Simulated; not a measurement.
# CH₆ClGeN: single points with varied inputs, part 2 of 2

Gaussian basis; the settings change from run to run.

## 7. wB97/pcseg-2

Options: unrestricted orbitals, finite nuclei, relativity set to none, the search for lower states set to light.

File in.yaml:

```yaml
crystal:
  periodic: [false, false, false]
  atoms:
    - {symbol: C, position_ang: [0.084227, 1.012581, -0.987781]}
    - {symbol: N, position_ang: [-0.629369, 0.428835, 0.133963]}
    - {symbol: Ge, position_ang: [0.141295, -0.897817, 1.100689]}
    - {symbol: Cl, position_ang: [0.548320, -2.662856, -0.111205]}
    - {symbol: H, position_ang: [0.139675, 0.360744, -1.868438]}
    - {symbol: H, position_ang: [-0.388938, 1.952107, -1.285324]}
    - {symbol: H, position_ang: [1.107779, 1.249214, -0.686305]}
    - {symbol: H, position_ang: [-1.603454, 0.263722, -0.076265]}
    - {symbol: H, position_ang: [1.511656, -0.416800, 1.584876]}
    - {symbol: H, position_ang: [-0.828094, -1.340833, 2.198789]}
basis:
  gaussian: {orbitals: pcseg-2, nuclear_model: gaussian}
magnetization: {spin_polarized: true, initial_magnetization: 0}
hamiltonian: {xc: {name: wB97}, pseudopotentials: {relativity: none}}
scf: {lower_state_search: light}
output: {forces: true}
```

Run with:

```sh
> dft run in.yaml --threads 4 --pin off --events-out ev --progress --plain --max-ram 10444MiB
```

The log of the run, cut to the lines that bear on the results:

```text
Functional definition: wB97
  name "wB97"
  cite "Chai & Head-Gordon, J. Chem. Phys. 128, 084106 (2008) doi:10.1063/1.2834918"
  cite "Becke, J. Chem. Phys. 107, 8554 (1997) doi:10.1063/1.475007"
[...]
  # The coefficients of nought are those of the uniform gas.
[...]
      + integral(e_c_pw_opposite_spin*poly(b97_u_opposite, 1, cos1, cos2, cos3, cos4))
1266 factors; their error is unknown
380 factors; integrals over basis functions are off by at most 6.0e-5 eV
[...]
mean field -71673.41481420 eV, -2633.9494124364 hartree, gradient 7.9e-5 eV, S^2 0.000000; 0 other end points of the search recorded, 0 dependent functions left out
[...]
reference -71673.41480082 eV, -2633.9494119445 hartree; 34, 34 occupied and 187, 187 virtual orbitals, 1266 factors
Total energy: -71673.41480082 eV, -2633.9494119445 hartree
Atom 0 at     0.084227     1.012581    -0.987781 Å, force     0.103365     0.120629    -0.173604 eV/Å
Atom 1 at    -0.629369     0.428835     0.133963 Å, force    -0.155216    -0.254716     0.127328 eV/Å
Atom 2 at     0.141295    -0.897817     1.100689 Å, force     0.045631    -0.001611     0.089789 eV/Å
Atom 3 at     0.548320    -2.662856    -0.111205 Å, force    -0.041121     0.160942     0.079812 eV/Å
Atom 4 at     0.139675     0.360744    -1.868438 Å, force    -0.012032     0.002552     0.039368 eV/Å
Atom 5 at    -0.388938     1.952107    -1.285324 Å, force     0.028566    -0.034279     0.005057 eV/Å
Atom 6 at     1.107779     1.249214    -0.686305 Å, force    -0.008374     0.000759    -0.000246 eV/Å
Atom 7 at    -1.603454     0.263722    -0.076265 Å, force     0.064326     0.046383     0.022368 eV/Å
Atom 8 at     1.511656    -0.416800     1.584876 Å, force    -0.145554    -0.072033    -0.057159 eV/Å
Atom 9 at    -0.828094    -1.340833     2.198789 Å, force     0.120409     0.031374    -0.132712 eV/Å
Dipole moment:    -0.168773     0.388195     0.060836 e Å
```

It took 8.5 s on 4 threads of Intel Xeon at 2.80GHz, shared host; peak memory 0.62 GiB.

Largest force 0.324 eV/Å, dipole 2.05 D, ⟨S²⟩ 0.000.

## 8. RPBE/def2-SVPD

in.yaml: that of step 7 with these lines changed.

```diff
@@ -14,6 +14,4 @@
 basis:
-  gaussian: {orbitals: pcseg-2, nuclear_model: gaussian}
-magnetization: {spin_polarized: true, initial_magnetization: 0}
-hamiltonian: {xc: {name: wB97}, pseudopotentials: {relativity: none}}
-scf: {lower_state_search: light}
+  gaussian: {orbitals: def2-SVPD}
+hamiltonian: {xc: {name: RPBE}}
 output: {forces: true}
```

Launched as before.

The log of the run, cut to the lines that bear on the results:

```text
Functional definition: RPBE
  name "RPBE"
  cite "Hammer, Hansen & Nørskov, Phys. Rev. B 59, 7413 (1999) doi:10.1103/PhysRevB.59.7413"
  cite "Perdew, Burke & Ernzerhof, Phys. Rev. Lett. 77, 3865 (1996) doi:10.1103/PhysRevLett.77.3865"
[...]
1413 factors; their error is unknown
[...]
mean field -71650.52357424 eV, -2633.1081748843 hartree, gradient 2.0e-5 eV, S^2 0.000000; 0 other end points of the search recorded, 0 dependent functions left out
[...]
reference -71650.52362389 eV, -2633.1081767087 hartree; 34, 34 occupied and 119, 119 virtual orbitals, 1413 factors
Total energy: -71650.52362389 eV, -2633.1081767087 hartree
Atom 0 at     0.084227     1.012581    -0.987781 Å, force    -0.005387     0.093411    -0.021335 eV/Å
Atom 1 at    -0.629369     0.428835     0.133963 Å, force    -0.013151     0.331827     0.112208 eV/Å
Atom 2 at     0.141295    -0.897817     1.100689 Å, force     0.066731     0.072178     0.673092 eV/Å
Atom 3 at     0.548320    -2.662856    -0.111205 Å, force     0.182411    -0.738693    -0.461861 eV/Å
Atom 4 at     0.139675     0.360744    -1.868438 Å, force     0.036209    -0.292099    -0.448424 eV/Å
Atom 5 at    -0.388938     1.952107    -1.285324 Å, force    -0.214898     0.452491    -0.164282 eV/Å
Atom 6 at     1.107779     1.249214    -0.686305 Å, force     0.482310     0.123171     0.111859 eV/Å
Atom 7 at    -1.603454     0.263722    -0.076265 Å, force    -0.595016    -0.066700    -0.073012 eV/Å
Atom 8 at     1.511656    -0.416800     1.584876 Å, force     0.234438     0.088450     0.078104 eV/Å
Atom 9 at    -0.828094    -1.340833     2.198789 Å, force    -0.173647    -0.064036     0.193652 eV/Å
Dipole moment:    -0.172447     0.402785     0.038596 e Å
```

Wall time 1.4 s (4 threads of Intel Xeon at 2.80GHz, shared host).

Largest force 0.890 eV/Å, dipole 2.11 D.

## 9. revPBE/def2-TZVPD

Set apart from the defaults: D3(BJ) with three-body dispersion.

in.yaml: that of step 8 with these lines changed.

```diff
@@ -14,4 +14,4 @@
 basis:
-  gaussian: {orbitals: def2-SVPD}
-hamiltonian: {xc: {name: RPBE}}
+  gaussian: {orbitals: def2-TZVPD}
+hamiltonian: {xc: {name: revPBE}, dispersion: d3bjatm}
 output: {forces: true}
```

The command is unchanged.

The log of the run, cut to the lines that bear on the results:

```text
Functional definition: revPBE
  name "revPBE"
  cite "Zhang & Yang, Phys. Rev. Lett. 80, 890 (1998) doi:10.1103/PhysRevLett.80.890"
  cite "Perdew, Burke & Ernzerhof, Phys. Rev. Lett. 77, 3865 (1996) doi:10.1103/PhysRevLett.77.3865"
[...]
1312 factors; their error is unknown
[...]
mean field -71660.96019998 eV, -2633.4917138060 hartree, gradient 5.7e-5 eV, S^2 0.000000; 0 other end points of the search recorded, 0 dependent functions left out
[...]
reference -71660.96027500 eV, -2633.4917165627 hartree; 34, 34 occupied and 194, 194 virtual orbitals, 1312 factors
Total energy: -71661.47757639 eV, -2633.5107270384 hartree
Atom 0 at     0.084227     1.012581    -0.987781 Å, force     0.115023     0.099818    -0.187832 eV/Å
Atom 1 at    -0.629369     0.428835     0.133963 Å, force    -0.115308     0.314933     0.194294 eV/Å
Atom 2 at     0.141295    -0.897817     1.100689 Å, force     0.100400    -0.101717     0.357995 eV/Å
Atom 3 at     0.548320    -2.662856    -0.111205 Å, force     0.099432    -0.401208    -0.266311 eV/Å
Atom 4 at     0.139675     0.360744    -1.868438 Å, force     0.019760    -0.156204    -0.227699 eV/Å
Atom 5 at    -0.388938     1.952107    -1.285324 Å, force    -0.117311     0.233069    -0.082829 eV/Å
Atom 6 at     1.107779     1.249214    -0.686305 Å, force     0.242909     0.053747     0.065542 eV/Å
Atom 7 at    -1.603454     0.263722    -0.076265 Å, force    -0.387773    -0.075343    -0.075681 eV/Å
Atom 8 at     1.511656    -0.416800     1.584876 Å, force     0.188836     0.082041     0.063634 eV/Å
Atom 9 at    -0.828094    -1.340833     2.198789 Å, force    -0.145968    -0.049136     0.158887 eV/Å
Dipole moment:    -0.168737     0.387174     0.036636 e Å
```

It took 2.2 s on 4 threads of Intel Xeon at 2.80GHz, shared host; peak memory 0.34 GiB.

Largest force 0.492 eV/Å, dipole 2.04 D.

## 10. SPW92/def2-SVP

This run has charge -1, multiplicity 2, coordinates scaled by 1.25.

File in.yaml:

```yaml
crystal:
  periodic: [false, false, false]
  atoms:
    - {symbol: C, position_ang: [0.105284, 1.265727, -1.234727]}
    - {symbol: N, position_ang: [-0.786711, 0.536044, 0.167454]}
    - {symbol: Ge, position_ang: [0.176619, -1.122272, 1.375862]}
    - {symbol: Cl, position_ang: [0.685400, -3.328570, -0.139007]}
    - {symbol: H, position_ang: [0.174594, 0.450931, -2.335548]}
    - {symbol: H, position_ang: [-0.486172, 2.440134, -1.606656]}
    - {symbol: H, position_ang: [1.384724, 1.561518, -0.857882]}
    - {symbol: H, position_ang: [-2.004317, 0.329652, -0.095331]}
    - {symbol: H, position_ang: [1.889570, -0.521000, 1.981094]}
    - {symbol: H, position_ang: [-1.035118, -1.676041, 2.748487]}
basis:
  gaussian: {orbitals: def2-SVP}
total_charge: -1
magnetization: {spin_polarized: true, initial_magnetization: 1}
hamiltonian: {xc: {name: SPW92}}
output: {forces: true}
```

The command is unchanged.

The log of the run, cut to the lines that bear on the results:

```text
Functional definition: SPW92
  name "SPW92"
  cite "Dirac, Proc. Camb. Phil. Soc. 26, 376 (1930) doi:10.1017/S0305004100016108"
  cite "Slater, Phys. Rev. 81, 385 (1951) doi:10.1103/PhysRev.81.385"
  cite "Perdew & Wang, Phys. Rev. B 45, 13244 (1992) doi:10.1103/PhysRevB.45.13244"
[...]
1224 factors; their error is unknown
[...]
mean field -71497.87087724 eV, -2627.4982917409 hartree, gradient 9.6e-6 eV, S^2 0.754376; 1 other end points of the search recorded, 0 dependent functions left out
[...]
reference -71497.87091377 eV, -2627.4982930836 hartree; 35, 34 occupied and 73, 74 virtual orbitals, 1224 factors
Total energy: -71497.87091377 eV, -2627.4982930836 hartree
Atom 0 at     0.105284     1.265727    -1.234727 Å, force    -0.298430    -0.205393     0.110448 eV/Å
Atom 1 at    -0.786711     0.536044     0.167454 Å, force    -0.746416     0.578176    -2.269364 eV/Å
Atom 2 at     0.176619    -1.122272     1.375862 Å, force    -0.267249     0.010281    -1.393604 eV/Å
Atom 3 at     0.685400    -3.328570    -0.139007 Å, force    -0.158708     0.840750     0.721140 eV/Å
Atom 4 at     0.174594     0.450931    -2.335548 Å, force    -0.188336     2.403008     3.212975 eV/Å
Atom 5 at    -0.486172     2.440134    -1.606656 Å, force     1.679932    -3.441369     1.084128 eV/Å
Atom 6 at     1.384724     1.561518    -0.857882 Å, force    -3.981549    -1.041595    -0.934511 eV/Å
Atom 7 at    -2.004317     0.329652    -0.095331 Å, force     4.377944     0.565333     0.311169 eV/Å
Atom 8 at     1.889570    -0.521000     1.981094 Å, force    -1.260877    -0.268165    -0.196699 eV/Å
Atom 9 at    -1.035118    -1.676041     2.748487 Å, force     0.843690     0.558974    -0.645682 eV/Å
Dipole moment:    -0.158699     0.489758    -0.149235 e Å
```

Wall time 0.9 s (4 threads of Intel Xeon at 2.80GHz, shared host).

Largest force 4.425 eV/Å, ⟨S²⟩ 0.754.

## 11. All runs side by side

```
              level  charge  multiplicity              geometry  functions  energy (eV)   time
   SVWN5/cc-pVTZ-DK       0             3  scaled, point charge        221   -72143.115   19 s
   wB97X/def2-mTZVP       0             1               relaxed        114   -71668.159  2.5 s
       SVWN5/STO-3G       0             3               relaxed         43   -70683.977    3 s
    BHLYP/def2-TZVP       0             1  shaken, point charge        183   -71665.975  2.4 s
wB97M-V/aug-pcseg-2       0             1                shaken        339   -71662.164   62 s
       wB97/pcseg-2       0             1               relaxed        221   -71673.415  8.5 s
     RPBE/def2-SVPD       0             1               relaxed        153   -71650.524  1.4 s
  revPBE/def2-TZVPD       0             1               relaxed        228   -71661.478  2.2 s
     SPW92/def2-SVP      -1             2                scaled        108   -71497.871  0.9 s
```

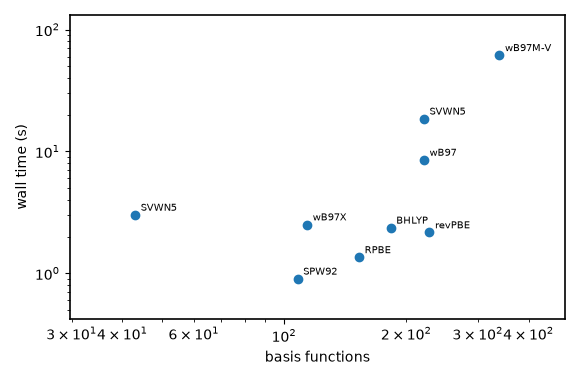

Wall time against the number of basis functions (shared host).

## 12. Summary of results

The summary covers parts 1 to 2.

```
                                         quantity                      value
                                             runs                          9
                                         quickest      SPW92/def2-SVP, 0.9 s
                                          slowest  wB97M-V/aug-pcseg-2, 62 s
spread of total energies, same state and geometry                    22.9 eV
                  dipole, same state and geometry             2.04 to 2.11 D
```

In words: Run time spans a factor of 68, from SPW92/def2-SVP to wB97M-V/aug-pcseg-2. The jobs differ in tasks and options as well as level. Total energies at one charge and spin differ by 23 eV between levels, so only differences within one level mean anything. At the PBE0-D4/def2-TZVP geometry and in the same state, the sound runs without point charges leave forces up to 0.89 eV/Å (RPBE/def2-SVPD). At that geometry and state the dipole changes by 4 % between the lowest and highest value.
